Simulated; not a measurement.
## Single-point calculation of CH5BTe

- system: CH5BTe
- method: RKS wB97M-V/def2-TZVPP

The geometry is a minimum found at another level. The geometry comes from this level: PBE0-D4/def2-TZVP.

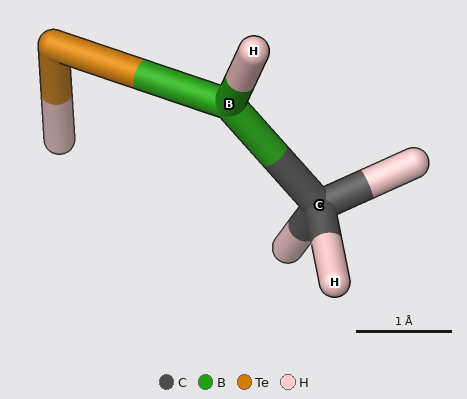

The structure as given in the input (stick view, seen at a tilt). Bond lengths as drawn: B–C 1.55 Å, B–H 1.20 Å, B–Te 2.12 Å, C–H 1.09 to 1.10 Å and H–Te 1.66 Å.

**The input**
```yaml
crystal:
  periodic: [false, false, false]
  atoms:
    - {symbol: C, position_ang: [0.135220, 0.681608, -0.659543]}
    - {symbol: B, position_ang: [-0.453436, 0.121429, 0.665413]}
    - {symbol: Te, position_ang: [-0.147328, -1.836294, 1.418866]}
    - {symbol: H, position_ang: [-0.684020, 1.034375, -1.298120]}
    - {symbol: H, position_ang: [0.730604, 1.576288, -0.438975]}
    - {symbol: H, position_ang: [0.750115, -0.011401, -1.234130]}
    - {symbol: H, position_ang: [-1.147043, 0.788261, 1.377036]}
    - {symbol: H, position_ang: [0.815888, -2.354266, 0.169454]}
basis:
  gaussian: {orbitals: def2-TZVPP}
hamiltonian: {xc: {name: wB97M-V}}
```

Command:
```bash
dft run in.yaml --threads 2 --pin off --events-out ev --progress --plain --max-ram 4352MiB
```

**Log**
```
Functional definition: wB97M-V
  name "wB97M-V"
  cite "Mardirossian & Head-Gordon, J. Chem. Phys. 144, 214110 (2016) doi:10.1063/1.4952647"
  cite "Becke, J. Chem. Phys. 107, 8554 (1997) doi:10.1063/1.475007"
  cite "Vydrov & Van Voorhis, J. Chem. Phys. 133, 244103 (2010) doi:10.1063/1.3521275"
  # Of w^i u^j: cxij and so on, Table III.
  parameter omega = 0.3/bohr
  parameter cx = 0.15
  parameter cx01 = 1.007
  parameter cx10 = 0.259
  parameter css00 = 0.443
  parameter css04 = -1.437
  parameter css10 = -4.535
  parameter css20 = -3.390
  parameter css43 = 4.278
  parameter cos00 = 1.000
  parameter cos10 = 1.358
  parameter cos20 = 2.924
  parameter cos21 = -8.812
  parameter cos60 = -1.390
  parameter cos61 = 9.142
  parameter b = 6.0
  parameter c = 0.01
  gx(w, u) = 1 - cx + cx01*u + cx10*w
  gss(w, u) = css00 + css04*u^4 + css10*w + css20*w^2 + css43*w^4*u^3
  gos(w, u) = cos00 + cos10*w + (cos20 + cos21*u)*w^2 + (cos60 + cos61*u)*w^6
  exchange = spin_sum(e_x_unif_sr(omega)*gx(b97_w, b97_u_x)) + cx*exact_x_sr(omega) + exact_x_lr(omega)
  correlation = spin_sum(e_c_pw_mod_same_spin*gss(b97_w, b97_u_same))
      + integral(e_c_pw_mod_opposite_spin*gos(b97_w_opposite, b97_u_opposite)) + vv10(b, c)
1055 factors; their error is unknown
270 factors; integrals over basis functions are off by at most 2.8e-5 eV
mean field evaluation 1: about -9083.5964 eV, gradient 3.8e1 eV
mean field evaluation 2: about -9084.9260 eV, gradient 2.9e1 eV
mean field evaluation 4: about -9086.9784 eV, gradient 1.5e0 eV
mean field evaluation 8: about -9086.9890 eV, gradient 8.9e-2 eV
mean field evaluation 16: about -9087.0173 eV, gradient 3.2e-4 eV
mean field -9087.01726167 eV, -333.9417249650 hartree, gradient 5.3e-5 eV, S^2 0.000000; 0 other end points of the search recorded, 0 dependent functions left out
reference -9087.01730872 eV, -333.9417266939 hartree; 20, 20 occupied and 162, 162 virtual orbitals, 1055 factors
Total energy: -9087.01730872 eV, -333.9417266939 hartree
```

**Summary**

```csv
quantity,value
outcome,converged
total energy,−9087.0173 eV
SCF solution under orbital rotations,stable
hardware,"2 threads of Arm Neoverse V2, 23 GiB of memory available, shared host"
wall time,8.5 s (CPU time 16 s)
peak memory,0.48 GiB
```
